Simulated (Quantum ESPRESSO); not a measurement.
## Workfunction calculation of Sn (part 1 of 2)

Sn (slab, 7 atoms in the cell), computed with Kohn-Sham DFT of a periodic cell, PBE, PseudoDojo 0.4.1 SR PBE standard, no spin polarisation (Quantum ESPRESSO 7.5).

The structure derives from an entry of the Crystallography Open Database.

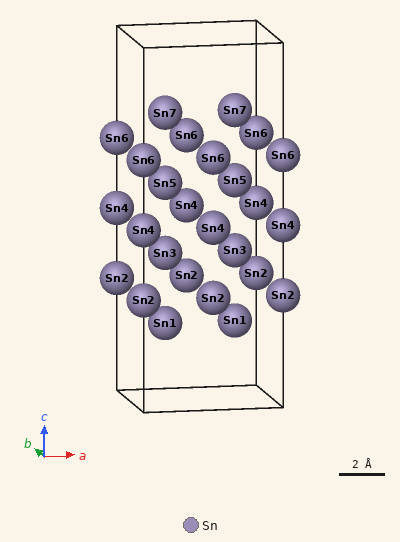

**Figure 1.** The structure (spheres-only view of the 2 × 1 repeat of the cell, with the vacuum cut short, seen slightly off an axis; atoms are numbered from 1 in the order of the input).

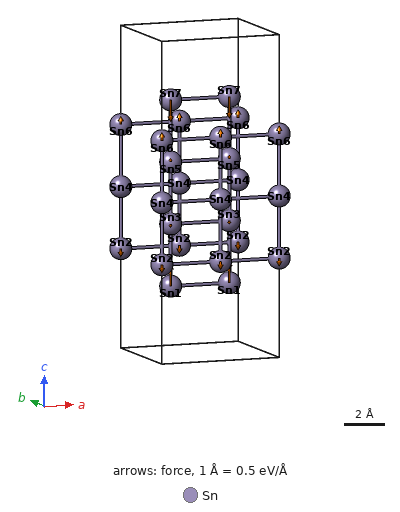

**Figure 2.** Forces on the atoms as orange arrows (ball-and-stick view of the 2 × 1 repeat of the cell, with the vacuum cut short, seen slightly off an axis; atoms are numbered from 1 in the order of the input). The largest act on Sn1, Sn7 (0.58 eV/Å); Sn2, Sn6 (0.22 eV/Å). The geometry is not a stationary point of this energy.

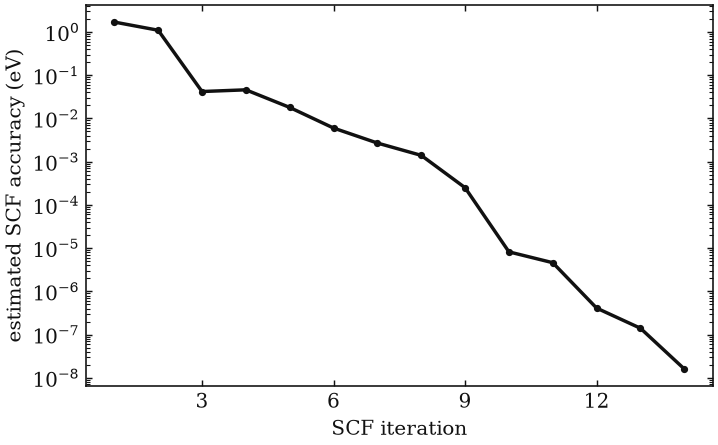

**Figure 3.** Convergence of the self-consistent field: estimated SCF accuracy against the iteration. The field takes 14 iterations in all.

These pictures come from the run below.

**Input file**
```
&CONTROL
  calculation = 'scf'
  prefix = 'pwscf'
  outdir = './tmp'
  pseudo_dir = './pseudo'
  tprnfor = .true.
  disk_io = 'low'
/
&SYSTEM
  ibrav = 0
  celldm(1) = 8
  nat = 7
  ntyp = 1
  ecutwfc = 72
  nbnd = 63
  occupations = 'smearing'
  smearing = 'fd'
  degauss = 0.00367493
/
&ELECTRONS
  conv_thr = 7d-09
  electron_maxstep = 150
  mixing_beta = 0.3
  mixing_mode = 'local-TF'
/
ATOMIC_SPECIES
Sn   118.7100 Sn.upf
CELL_PARAMETERS alat
  0.7515204581871   0.0000000000000   0.0000000000000
  0.0000000000000   1.3774449938163   0.0000000000000
  0.0000000000000   0.0000000000000   5.7977978582347
ATOMIC_POSITIONS crystal
Sn     0.5000000000    0.5000000000    0.3055674387
Sn     0.0000000000    0.0000000000    0.3703782925
Sn     0.5000000000    0.5000000000    0.4351891462
Sn     0.0000000000    0.0000000000    0.5000000000
Sn     0.5000000000    0.5000000000    0.5648108538
Sn     0.0000000000    0.0000000000    0.6296217075
Sn     0.5000000000    0.5000000000    0.6944325613
K_POINTS automatic
8 5 1 0 0 0
```

**File pp_density.in**
```
&INPUTPP
  prefix = 'pwscf'
  outdir = './tmp'
  filplot = 'density.dat'
  plot_num = 0
/
&PLOT
  nfile = 1
  filepp(1) = 'density.dat'
  iflag = 3
  output_format = 6
  fileout = 'density.cube'
/
```

**File pp_potential.in**
```
&INPUTPP
  prefix = 'pwscf'
  outdir = './tmp'
  filplot = 'potential.dat'
  plot_num = 11
/
&PLOT
  nfile = 1
  filepp(1) = 'potential.dat'
  iflag = 3
  output_format = 6
  fileout = 'potential.cube'
/
```

**File pp_elf.in**
```
&INPUTPP
  prefix = 'pwscf'
  outdir = './tmp'
  filplot = 'elf.dat'
  plot_num = 8
/
&PLOT
  nfile = 1
  filepp(1) = 'elf.dat'
  iflag = 3
  output_format = 6
  fileout = 'elf.cube'
/
```

Run as:
```bash
OMP_NUM_THREADS=1 mpirun -n 2 pw.x -nk 2 -in pw.in > pw.out
OMP_NUM_THREADS=1 mpirun -n 1 pp.x -in pp_density.in > pp_density.out
OMP_NUM_THREADS=1 mpirun -n 1 pp.x -in pp_potential.in > pp_potential.out
OMP_NUM_THREADS=1 mpirun -n 1 pp.x -in pp_elf.in > pp_elf.out
```

**The program's output**
```
This program is part of the open-source Quantum ESPRESSO suite
     for quantum simulation of materials; please cite
         "P. Giannozzi et al., J. Phys.:Condens. Matter 21 395502 (2009);
         "P. Giannozzi et al., J. Phys.:Condens. Matter 29 465901 (2017);
         "P. Giannozzi et al., J. Chem. Phys. 152 154105 (2020);
          URL
     in publications or presentations arising from this work. More details at

     Message from routine setup:
     using ibrav=0 with symmetry is DISCOURAGED, use correct ibrav instead

     K-points division:     npool     =       2
     Subspace diagonalization in iterative solution of the eigenvalue problem:
     a serial algorithm will be used

     G-vector sticks info
     --------------------
     sticks:   dense  smooth     PW     G-vecs:    dense   smooth      PW
     Sum        1519    1519    431               253597   253597   38519

     Using Slab Decomposition

     bravais-lattice index     =            0
     lattice parameter (alat)  =       8.0000  a.u.
     unit-cell volume          =    3072.8977 (a.u.)^3
     number of atoms/cell      =            7
     number of atomic types    =            1
     number of electrons       =        98.00
     number of Kohn-Sham states=           63
     kinetic-energy cutoff     =      72.0000  Ry
     charge density cutoff     =     288.0000  Ry
     scf convergence threshold =      7.0E-09
     mixing beta               =       0.3000
     number of iterations used =            8  local-TF  mixing
     Exchange-correlation= PBE
                           (   1   4   3   4   0   0   0)

     celldm(1)=   8.000000  celldm(2)=   0.000000  celldm(3)=   0.000000
     celldm(4)=   0.000000  celldm(5)=   0.000000  celldm(6)=   0.000000

     crystal axes: (cart. coord. in units of alat)
               a(1) = (   0.751520   0.000000   0.000000 )
               a(2) = (   0.000000   1.377445   0.000000 )
               a(3) = (   0.000000   0.000000   5.797798 )

     reciprocal axes: (cart. coord. in units 2 pi/alat)
               b(1) = (  1.330636  0.000000  0.000000 )
               b(2) = (  0.000000  0.725982  0.000000 )
               b(3) = (  0.000000  0.000000  0.172479 )

     PseudoPot. # 1 for Sn read from file:
     Sn.upf
     Pseudo is Norm-conserving + core correction, Zval = 14.0
     Generated using ONCVPSP code by D. R. Hamann
     Using radial grid of 1628 points,  6 beta functions with:
                l(1) =   0
                l(2) =   0
                l(3) =   1
                l(4) =   1
                l(5) =   2
                l(6) =   2

     atomic species   valence    mass     pseudopotential
     Sn               14.00   118.71000     Sn( 1.00)

      8 Sym. Ops., with inversion, found

   Cartesian axes

     site n.     atom                  positions (alat units)
         1        Sn     tau(   1) = (   0.3757602   0.6887225   1.7716182  )
         2        Sn     tau(   2) = (   0.0000000   0.0000000   2.1473785  )
         3        Sn     tau(   3) = (   0.3757602   0.6887225   2.5231387  )
         4        Sn     tau(   4) = (   0.0000000   0.0000000   2.8988989  )
         5        Sn     tau(   5) = (   0.3757602   0.6887225   3.2746592  )
         6        Sn     tau(   6) = (   0.0000000   0.0000000   3.6504194  )
         7        Sn     tau(   7) = (   0.3757602   0.6887225   4.0261796  )

     number of k points=    15  Fermi-Dirac smearing, width (Ry)=  0.0037
                       cart. coord. in units 2pi/alat
        k(    1) = (   0.0000000   0.0000000   0.0000000), wk =   0.0500000
        k(    2) = (   0.0000000   0.1451964   0.0000000), wk =   0.1000000
        k(    3) = (   0.0000000   0.2903927   0.0000000), wk =   0.1000000
        k(    4) = (   0.1663295   0.0000000   0.0000000), wk =   0.1000000
        k(    5) = (   0.1663295   0.1451964   0.0000000), wk =   0.2000000
        k(    6) = (   0.1663295   0.2903927   0.0000000), wk =   0.2000000
        k(    7) = (   0.3326589   0.0000000   0.0000000), wk =   0.1000000
        k(    8) = (   0.3326589   0.1451964   0.0000000), wk =   0.2000000
        k(    9) = (   0.3326589   0.2903927   0.0000000), wk =   0.2000000
        k(   10) = (   0.4989884   0.0000000   0.0000000), wk =   0.1000000
        k(   11) = (   0.4989884   0.1451964   0.0000000), wk =   0.2000000
        k(   12) = (   0.4989884   0.2903927   0.0000000), wk =   0.2000000
        k(   13) = (  -0.6653179   0.0000000   0.0000000), wk =   0.0500000
        k(   14) = (  -0.6653179   0.1451964   0.0000000), wk =   0.1000000
        k(   15) = (  -0.6653179   0.2903927   0.0000000), wk =   0.1000000

     Dense  grid:   253597 G-vectors     FFT dimensions: (  36,  60, 256)

     Initial potential from superposition of free atoms

     starting charge      97.9892, renormalised to      98.0000

     negative rho (up, down):  4.090E-05 0.000E+00
     Starting wfcs are   63 randomized atomic wfcs

     Self-consistent Calculation

     iteration #  1     ecut=    72.00 Ry     beta= 0.30
     Davidson diagonalization with overlap
     ethr =  1.00E-02,  avg # of iterations =  4.1

     Threshold (ethr) on eigenvalues was too large:
     Diagonalizing with lowered threshold

     Davidson diagonalization with overlap
     ethr =  1.11E-04,  avg # of iterations =  8.3

     total energy              =   -1103.19361388 Ry
     estimated scf accuracy    <       0.12767527 Ry

     iteration #  2     ecut=    72.00 Ry     beta= 0.30
     Davidson diagonalization with overlap
     ethr =  1.30E-04,  avg # of iterations =  1.0

     negative rho (up, down):  4.082E-07 0.000E+00

     total energy              =   -1103.17768789 Ry
     estimated scf accuracy    <       0.08248351 Ry

     iteration #  3     ecut=    72.00 Ry     beta= 0.30
     Davidson diagonalization with overlap
     ethr =  8.42E-05,  avg # of iterations =  4.8

     total energy              =   -1103.18368414 Ry
     estimated scf accuracy    <       0.00308577 Ry

     iteration #  4     ecut=    72.00 Ry     beta= 0.30
     Davidson diagonalization with overlap
     ethr =  3.15E-06,  avg # of iterations =  6.5

     total energy              =   -1103.18355325 Ry
     estimated scf accuracy    <       0.00335374 Ry

     iteration #  5     ecut=    72.00 Ry     beta= 0.30
     Davidson diagonalization with overlap
     ethr =  3.15E-06,  avg # of iterations =  3.6

     total energy              =   -1103.18324132 Ry
     estimated scf accuracy    <       0.00135023 Ry

     iteration #  6     ecut=    72.00 Ry     beta= 0.30
     Davidson diagonalization with overlap
     ethr =  1.38E-06,  avg # of iterations =  6.2

     total energy              =   -1103.18318158 Ry
     estimated scf accuracy    <       0.00043952 Ry

     iteration #  7     ecut=    72.00 Ry     beta= 0.30
     Davidson diagonalization with overlap
     ethr =  4.48E-07,  avg # of iterations =  3.0

     negative rho (up, down):  2.242E-05 0.000E+00

     total energy              =   -1103.18330502 Ry
     estimated scf accuracy    <       0.00019874 Ry

     iteration #  8     ecut=    72.00 Ry     beta= 0.30
     Davidson diagonalization with overlap
     ethr =  2.03E-07,  avg # of iterations =  3.5

     negative rho (up, down):  4.640E-04 0.000E+00

     total energy              =   -1103.18333943 Ry
     estimated scf accuracy    <       0.00009928 Ry

     iteration #  9     ecut=    72.00 Ry     beta= 0.30
     Davidson diagonalization with overlap
     ethr =  1.01E-07,  avg # of iterations =  3.3

     negative rho (up, down):  7.101E-05 0.000E+00

     total energy              =   -1103.18339162 Ry
     estimated scf accuracy    <       0.00001823 Ry

     iteration # 10     ecut=    72.00 Ry     beta= 0.30
     Davidson diagonalization with overlap
     ethr =  1.86E-08,  avg # of iterations =  4.5

     negative rho (up, down):  9.858E-05 0.000E+00

     total energy              =   -1103.18339550 Ry
     estimated scf accuracy    <       0.00000060 Ry

     iteration # 11     ecut=    72.00 Ry     beta= 0.30
     Davidson diagonalization with overlap
     ethr =  6.13E-10,  avg # of iterations =  2.3

     total energy              =   -1103.18339688 Ry
     estimated scf accuracy    <       0.00000034 Ry

     iteration # 12     ecut=    72.00 Ry     beta= 0.30
     Davidson diagonalization with overlap
     ethr =  3.45E-10,  avg # of iterations =  3.7

     negative rho (up, down):  1.601E-06 0.000E+00

     total energy              =   -1103.18339699 Ry
     estimated scf accuracy    <       0.00000003 Ry

     iteration # 13     ecut=    72.00 Ry     beta= 0.30
     Davidson diagonalization with overlap
     ethr =  2.57E-11,  avg # of iterations =  2.9

     total energy              =   -1103.18339690 Ry
     estimated scf accuracy    <       0.00000001 Ry

     iteration # 14     ecut=    72.00 Ry     beta= 0.30
     Davidson diagonalization with overlap
     ethr =  1.04E-11,  avg # of iterations =  2.7

     End of self-consistent calculation

          k = 0.0000 0.0000 0.0000 ( 31605 PWs)   bands (ev):

   -19.3075 -19.2876 -19.2754 -19.2711 -19.2495 -19.2167 -19.2100 -19.1933
   -19.1914 -19.1830 -19.1713 -19.1710 -19.1668 -19.1637 -19.1596 -19.1289
   -19.1283 -19.1224 -19.1207 -19.1116 -19.0989 -19.0988 -19.0981 -19.0970
   -19.0891 -19.0842 -19.0789 -19.0684 -19.0560 -19.0223 -19.0177 -19.0147
   -19.0039 -18.9926 -18.9695  -7.9289  -7.1869  -6.0487  -4.8243  -4.6450
    -4.0150  -3.8894  -1.5519  -0.7517  -0.0382   0.1639   0.5138   1.6587
     2.1269   2.1670   3.8759   3.9775   4.6021   5.8005   5.9266   6.0891
     6.9561   7.1283   7.3425   7.5918   7.6869   8.2211   8.7394

          k = 0.0000 0.1452 0.0000 ( 31662 PWs)   bands (ev):

   -19.3067 -19.2868 -19.2760 -19.2719 -19.2498 -19.2175 -19.2113 -19.1999
   -19.1871 -19.1805 -19.1796 -19.1712 -19.1672 -19.1627 -19.1564 -19.1270
   -19.1268 -19.1231 -19.1172 -19.1138 -19.1014 -19.1006 -19.0963 -19.0945
   -19.0930 -19.0882 -19.0786 -19.0564 -19.0564 -19.0245 -19.0175 -19.0173
   -19.0028 -18.9901 -18.9695  -7.7545  -7.0195  -5.9200  -5.3076  -4.9325
    -4.4183  -4.1316  -0.6878  -0.5041  -0.3927   0.0697   1.3034   1.4533
     2.2535   3.1614   3.3057   4.5536   5.0691   5.1669   6.0996   6.5003
     6.6133   7.1397   7.2989   7.4157   7.8558   7.9050   8.1030

          k = 0.0000 0.2904 0.0000 ( 31716 PWs)   bands (ev):

   -19.3054 -19.2850 -19.2770 -19.2734 -19.2503 -19.2187 -19.2130 -19.2037
   -19.1930 -19.1811 -19.1758 -19.1718 -19.1681 -19.1668 -19.1507 -19.1275
   -19.1223 -19.1203 -19.1177 -19.1117 -19.1056 -19.1020 -19.1017 -19.0945
   -19.0929 -19.0865 -19.0750 -19.0569 -19.0457 -19.0282 -19.0219 -19.0166
   -19.0015 -18.9862 -18.9694  -7.2369  -6.5359  -6.4061  -5.7051  -5.4982
    -4.6732  -4.4742  -0.9358  -0.8845   0.7992   0.8840   1.5157   2.1964
     3.2641   3.5259   3.8605   4.1278   4.9339   5.3367   5.4650   6.0985
     6.5515   6.8754   7.0695   7.6016   7.6725   7.7571   8.3079

          k = 0.1663 0.0000 0.0000 ( 31588 PWs)   bands (ev):
```

The Quantum ESPRESSO run behind this needed 7.7 min of wall time on 2 MPI ranks of Arm Neoverse V1. The host was shared with other jobs, which can slow a run.
